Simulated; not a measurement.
# How NMR lines of TiBrO move with temperature

TiBrO, orthorhombic, space group Pmmn (No. 59). Its Ti ions each carry a spin of 1/2, and some of their spin density reaches the other nuclei. That density was computed with PBEsol (U = 3 eV on Ti), relaxed atoms and all moments parallel, and scaled down to the polarisation that a field gives above the ordering temperature, as S(S + 1)/(T − θ), with θ set to zero, which leaves the size of the shifts rough.

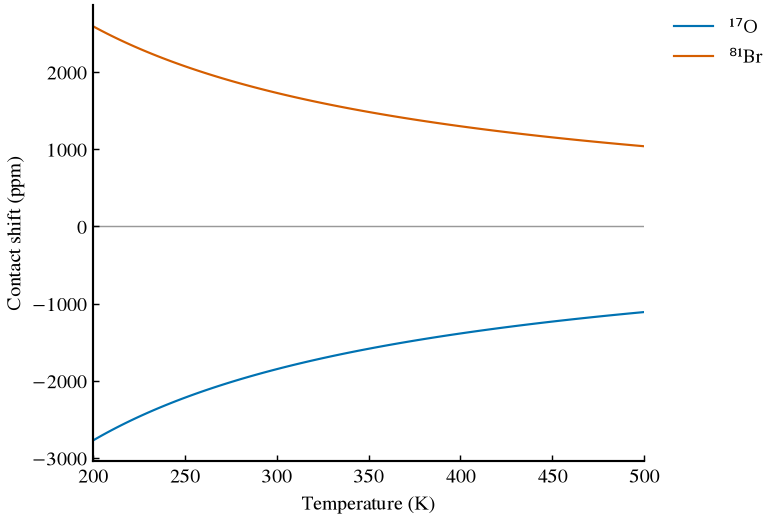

Of the nuclei drawn, O shifts most, from −2520 ppm at 220 K to −1160 ppm at 480 K. That doubling the temperature halves each shift follows from θ = 0 (Curie's law). Where the shift is negative, as on O, the spin density at the nucleus points against the moments. A line that moves so with temperature is how one tells a paramagnetic shift from an ordinary chemical shift, which hardly moves. Orbital shifts and those from an anisotropic g aren't included. The moment is taken as spin alone, though Ti in this state can carry an orbital part.

Run time: 9.1 s on 4 threads of Arm Neoverse V2, shared host (SCF and fields at the nuclei, PBEsol+U, spin-polarised, TiBrO, 6 atoms, k-mesh 6×6×3, cutoff 420 eV).
